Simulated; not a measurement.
# BP (triplet): correlated methods under varied settings at distance B1–P2 = 1.736 Å

What do other methods and options give for BP (triplet) at this geometry, and how long do they take?

Method: the settings change from run to run; program: unnamed code, Gaussian basis.

22 further runs of the same task are left out: 1 for a known fault of the program, 16 that didn't finish, 5 set aside as unsound or not needed. Runs told in other sessions of the task aren't counted.

## 1. What is computed

The geometry derives from a PBE0/def2-TZVP stationary point (not a proven minimum). One bond is set to the value named and the two fragments are kept rigid.

2 atoms, charge 0, spin multiplicity 3.

Atoms are counted from 1 here; the program's logs count them from 0.

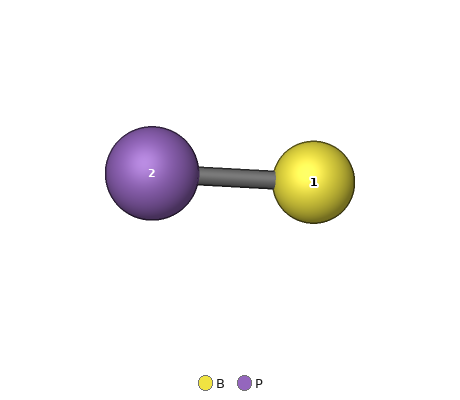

The geometry (boron yellow, phosphorus purple); atoms are numbered from 1 in the order of the file.

## 2. CISDT/6-31G

in.yaml

```yaml
crystal:
  periodic: [false, false, false]
  atoms:
    - {symbol: B, position_ang: [0.000000, 0.000000, 0.000000]}
    - {symbol: P, position_ang: [0.000000, 0.000000, 1.736300]}
basis:
  gaussian: {orbitals: 6-31G}
magnetization: {spin_polarized: false, initial_magnetization: 2}
correlation: {active_space: {ras: {orbitals: [3, 2, 11], electrons: 8, max_holes: 3, max_particles: 3}, fixed_orbitals: true}}
```

On the command line:

```
$ dft run in.yaml --threads 1 --pin off --events-out ev --progress --plain --max-ram 2393MiB
```

The program printed:

```text
Functional definition: HF
  name "HF"
  cite "Fock, Z. Phys. 61, 126 (1930) doi:10.1007/BF01340294"
  parent pbe
  exchange = exact_x
  correlation = 0
266 factors; integrals over basis functions are off by at most 1.3e-4 eV
mean field evaluation 1: about -9937.5321 eV, gradient 8.6e0 eV
mean field evaluation 2: about -9937.5925 eV, gradient 8.8e0 eV
mean field evaluation 4: about -9938.4629 eV, gradient 2.8e0 eV
mean field evaluation 8: about -9938.6428 eV, gradient 2.2e-1 eV
mean field evaluation 16: about -9938.6441 eV, gradient 1.5e-6 eV
mean field evaluation 32: about -9938.6441 eV, gradient 1.9e-4 eV
mean field evaluation 64: about -9937.3615 eV, gradient 7.6e-3 eV
mean field -9938.64407266 eV, -365.2384330152 hartree, gradient 1.5e-6 eV, S^2 2.000000; 6 other end points of the search recorded, 0 dependent functions left out
reference -9938.64407266 eV, -365.2384330152 hartree; 11, 9 occupied and 11, 13 virtual orbitals, 266 factors
state -9941.51575194 eV, -365.3439652822 hartree
Total energy: -9941.51575194 eV, -365.3439652822 hartree
```

Wall time 1.1 s (1 thread of Intel Xeon at 2.80GHz, shared host).

From the report: 28,056 determinants.

## 3. NEVPT2(6,6)/cc-pVDZ

in.yaml

```yaml
crystal:
  periodic: [false, false, false]
  atoms:
    - {symbol: B, position_ang: [0.000000, 0.000000, 0.000000]}
    - {symbol: P, position_ang: [0.000000, 0.000000, 1.736300]}
basis:
  gaussian: {orbitals: cc-pVDZ}
magnetization: {spin_polarized: false, initial_magnetization: 2}
correlation: {method: sc_nevpt2, electrons: outside_noble_gas, active_space: {window: {electrons: 6, orbitals: 6}}}
```

Same command.

The program printed:

```text
Functional definition: HF
  name "HF"
  cite "Fock, Z. Phys. 61, 126 (1930) doi:10.1007/BF01340294"
  parent pbe
  exchange = exact_x
  correlation = 0
325 factors; integrals over basis functions are off by at most 1.2e-3 eV
mean field evaluation 1: about -9939.0927 eV, gradient 6.4e0 eV
mean field evaluation 2: about -9939.2531 eV, gradient 6.9e0 eV
mean field evaluation 4: about -9939.9817 eV, gradient 2.6e0 eV
mean field evaluation 8: about -9940.1341 eV, gradient 5.1e-1 eV
mean field evaluation 16: about -9940.1390 eV, gradient 3.4e-6 eV
mean field evaluation 32: about -9940.1390 eV, gradient 3.8e-5 eV
mean field -9940.13898933 eV, -365.2933701898 hartree, gradient 3.4e-6 eV, S^2 2.000000; 5 other end points of the search recorded, 0 dependent functions left out
reference -9940.13898933 eV, -365.2933701898 hartree; 11, 9 occupied and 21, 23 virtual orbitals, 325 factors
state -9941.33437593 eV, -365.3372998368 hartree
state -9941.33437593 eV, -365.3372998368 hartree; corrected -9944.44237055 eV, -365.4515165325 hartree
Total energy: -9944.44237055 eV, -365.4515165325 hartree
```

Wall time 0.93 s (1 thread of Intel Xeon at 2.80GHz, shared host).

From the report: 96 determinants; active occupations 1.96, 1.92, 1.01, 0.98, 0.09, 0.04.

## 4. MP2 on ROHF/aug-cc-pVDZ

in.yaml

```yaml
crystal:
  periodic: [false, false, false]
  atoms:
    - {symbol: B, position_ang: [0.000000, 0.000000, 0.000000]}
    - {symbol: P, position_ang: [0.000000, 0.000000, 1.736300]}
basis:
  gaussian: {orbitals: aug-cc-pVDZ, fitting: {mean_field: def2-universal-jkfit}}
magnetization: {spin_polarized: false, initial_magnetization: 2}
correlation: {method: mp2, electrons: valence}
```

Same command.

The program printed (excerpt; [...] marks lines left out):

```text
Functional definition: HF
  name "HF"
  cite "Fock, Z. Phys. 61, 126 (1930) doi:10.1007/BF01340294"
  parent pbe
[...]
203 factors; integrals over basis functions are off by at most 1.8e-1 eV
[...]
mean field -9940.20232180 eV, -365.2956976150 hartree, gradient 1.0e-6 eV, S^2 2.000000; 5 other end points of the search recorded, 0 dependent functions left out
[...]
6 core orbitals not correlated: weight in the atoms' cores, before any rotation towards them, 1.000 or more for the frozen orbitals, at most 0.000 for the correlated occupied ones
reference -9940.20232180 eV, -365.2956976150 hartree; 5, 3 occupied and 39, 41 virtual orbitals, 203 factors
second order -4.12860828 eV of doubles, -0.05998708 eV of singles
Total energy: -9944.39091717 eV, -365.4496256556 hartree
```

Run time: 0.87 s. Hardware: 1 thread of Intel Xeon at 2.80GHz, shared host.

## 5. MRCISD+Q(relaxed)(6,5)/cc-pVDZ

in.yaml

```yaml
crystal:
  periodic: [false, false, false]
  atoms:
    - {symbol: B, position_ang: [0.000000, 0.000000, 0.000000]}
    - {symbol: P, position_ang: [0.000000, 0.000000, 1.736300]}
basis:
  gaussian: {orbitals: cc-pVDZ}
magnetization: {spin_polarized: false, initial_magnetization: 2}
correlation: {method: fic_mrcisd_q_relaxed, electrons: valence, active_space: {window: {electrons: 6, orbitals: 5}}}
accuracy: high
```

Launched as before.

The program printed (excerpt; [...] marks lines left out):

```text
Functional definition: HF
  name "HF"
  cite "Fock, Z. Phys. 61, 126 (1930) doi:10.1007/BF01340294"
  parent pbe
[...]
612 factors; integrals over basis functions are off by at most 3.7e-9 eV
[...]
mean field -9940.13900718 eV, -365.2933708455 hartree, gradient 9.8e-8 eV, S^2 2.000000; 5 other end points of the search recorded, 0 dependent functions left out
reference -9940.13900718 eV, -365.2933708455 hartree; 11, 9 occupied and 21, 23 virtual orbitals, 612 factors
state -9940.85770705 eV, -365.3197825785 hartree
contracted CI cycle   1: correlation 0.00000000 eV, 0.0000000000 hartree, residual 1.36e1 eV
contracted CI cycle   2: correlation -3.74342353 eV, -0.1375682772 hartree, residual 2.65e0 eV
contracted CI cycle   3: correlation -3.90618665 eV, -0.1435497117 hartree, residual 1.03e0 eV
contracted CI cycle   4: correlation -3.93131428 eV, -0.1444731349 hartree, residual 4.57e-1 eV
[...]
contracted CI cycle  10: correlation -3.93833968 eV, -0.1447313138 hartree, residual 2.87e-3 eV
contracted CI cycle  11: correlation -3.93833989 eV, -0.1447313214 hartree, residual 1.07e-3 eV
contracted CI cycle  12: correlation -3.93833992 eV, -0.1447313226 hartree, residual 4.74e-4 eV
contracted CI cycle  13: correlation -3.93833993 eV, -0.1447313228 hartree, residual 2.42e-4 eV
contracted CI cycle  14: correlation -3.93833993 eV, -0.1447313229 hartree, residual 1.22e-4 eV
contracted CI cycle  15: correlation -3.93833993 eV, -0.1447313229 hartree, residual 4.86e-5 eV
contracted CI cycle  16: correlation -3.93833993 eV, -0.1447313229 hartree, residual 1.61e-5 eV
contracted CI cycle  17: correlation -3.93833993 eV, -0.1447313229 hartree, residual 4.72e-6 eV
contracted CI cycle  18: correlation -3.93833993 eV, -0.1447313229 hartree, residual 1.32e-6 eV
state -9940.85770705 eV, -365.3197825785 hartree; corrected -9945.18939938 eV, -365.4789693358 hartree
Total energy: -9945.18939938 eV, -365.4789693358 hartree
```

Run time: 1.7 s. Hardware: 1 thread of Intel Xeon at 2.80GHz, shared host.

From the report: 24 determinants; active occupations 1.98, 1.90, 1.01, 1.00, 0.10.

## 6. CCSD(T) on ROHF/cc-pVDZ

in.yaml

```yaml
crystal:
  periodic: [false, false, false]
  atoms:
    - {symbol: B, position_ang: [0.000000, 0.000000, 0.000000]}
    - {symbol: P, position_ang: [0.000000, 0.000000, 1.736300]}
basis:
  gaussian: {orbitals: cc-pVDZ}
magnetization: {spin_polarized: false, initial_magnetization: 2}
correlation: {method: ccsd_t, electrons: valence}
output: {forces: true}
```

Launched as before.

The program printed (excerpt; [...] marks lines left out):

```text
Functional definition: HF
  name "HF"
  cite "Fock, Z. Phys. 61, 126 (1930) doi:10.1007/BF01340294"
  parent pbe
[...]
325 factors; integrals over basis functions are off by at most 1.2e-3 eV
[...]
mean field -9940.13898933 eV, -365.2933701898 hartree, gradient 3.4e-6 eV, S^2 2.000000; 6 other end points of the search recorded, 0 dependent functions left out
[...]
determinant -9940.13898933 eV, -365.2933701898 hartree, with singles and doubles -9944.88791904 eV, -365.4678901375 hartree
determinant -9939.06916312 eV, -365.2540548016 hartree, with singles and doubles -9943.66413604 eV, -365.4229169418 hartree
determinant -9936.99539566 eV, -365.1778452529 hartree, with singles and doubles -9942.23190547 eV, -365.3702834393 hartree
6 core orbitals not correlated: weight in the atoms' cores, before any rotation towards them, 1.000 or more for the frozen orbitals, at most 0.000 for the correlated occupied ones
reference -9940.13898933 eV, -365.2933701898 hartree; 5, 3 occupied and 21, 23 virtual orbitals, 325 factors
second order -3.98961536 eV of doubles, -0.05703984 eV of singles
cycle   1  -4.74962614 eV  change   -7.0e-4 eV  update   1.7e-3
[...]
cycle  11  -4.75115147 eV  change   -1.6e-7 eV  update   8.2e-7
perturbative correction -0.25479723 eV, -0.0093636256 hartree
[...]
Total energy: -9945.14493804 eV, -365.4773354116 hartree
Atom 0 at     0.000000     0.000000     0.000000 Å, force     0.000000    -0.000000    -1.323769 eV/Å
Atom 1 at     0.000000     0.000000     1.736300 Å, force    -0.000000     0.000000     1.323769 eV/Å
Dipole moment:    -0.000000    -0.000000     0.013811 e Å
```

It took 1.8 s on 1 thread of Intel Xeon at 2.80GHz, shared host.

From the report: correlation -5.0059 eV; T1 0.035; largest double amplitude 0.11.

## 7. CASSCF(4,9)/def2-mTZVP

in.yaml

```yaml
crystal:
  periodic: [false, false, false]
  atoms:
    - {symbol: B, position_ang: [0.000000, 0.000000, 0.000000]}
    - {symbol: P, position_ang: [0.000000, 0.000000, 1.736300]}
basis:
  gaussian: {orbitals: def2-mTZVP}
magnetization: {spin_polarized: false, initial_magnetization: 2}
hamiltonian: {pseudopotentials: {relativity: scalar}}
correlation: {active_space: {window: {electrons: 4, orbitals: 9}}}
```

The command is unchanged.

The program printed:

```text
Functional definition: HF
  name "HF"
  cite "Fock, Z. Phys. 61, 126 (1930) doi:10.1007/BF01340294"
  parent pbe
  exchange = exact_x
  correlation = 0
350 factors; integrals over basis functions are off by at most 1.1e-3 eV
mean field evaluation 1: about -9959.3321 eV, gradient 6.7e0 eV
mean field evaluation 2: about -9959.3390 eV, gradient 6.7e0 eV
mean field evaluation 4: about -9960.0851 eV, gradient 2.7e0 eV
mean field evaluation 8: about -9960.2303 eV, gradient 2.3e-1 eV
mean field evaluation 16: about -9959.1792 eV, gradient 1.9e0 eV
mean field evaluation 32: about -9956.9459 eV, gradient 6.0e0 eV
mean field -9960.23101536 eV, -366.0317385273 hartree, gradient 2.8e-6 eV, S^2 2.000000; 6 other end points of the search recorded, 0 dependent functions left out
reference -9960.23101536 eV, -366.0317385273 hartree; 11, 9 occupied and 30, 32 virtual orbitals, 350 factors
state -9961.46907729 eV, -366.0772364640 hartree
Total energy: -9961.46907729 eV, -366.0772364640 hartree
Relativity: scalar
```

Wall time 10 s (1 thread of Intel Xeon at 2.80GHz, shared host).

From the report: 1,296 determinants; active occupations 1.91, 1.00, 0.98, 0.06, 0.03, 0.01, 0.00, 0.00, 0.00.

## 8. All runs side by side

```
                                  level         correlated  functions  energy (eV)    time
                            CISDT/6-31G            valence         22   -9941.5158   1.1 s
                    NEVPT2(6,6)/cc-pVDZ  outside noble gas         32   -9944.4424  0.93 s
                MP2 on ROHF/aug-cc-pVDZ            valence         50   -9944.3909  0.87 s
         MRCISD+Q(relaxed)(6,5)/cc-pVDZ            valence         32   -9945.1894   1.7 s
                CCSD(T) on ROHF/cc-pVDZ            valence         32   -9945.1449   1.8 s
CASSCF(4,9)/def2-mTZVP (relativity set)                            41   -9961.4691    10 s
```

## 9. Results

| quantity | value |
| --- | --- |
| runs | 6 |
| quickest | MP2 on ROHF/aug-cc-pVDZ, 0.87 s |
| slowest | CASSCF(4,9)/def2-mTZVP (relativity set), 10 s |

What this shows: Total energies in different bases, with other cores or another treatment of relativity can't be set against each other. CASSCF(4,9)/def2-mTZVP (relativity set) took 12 times as long as MP2 on ROHF/aug-cc-pVDZ; the jobs differ in more than the method.
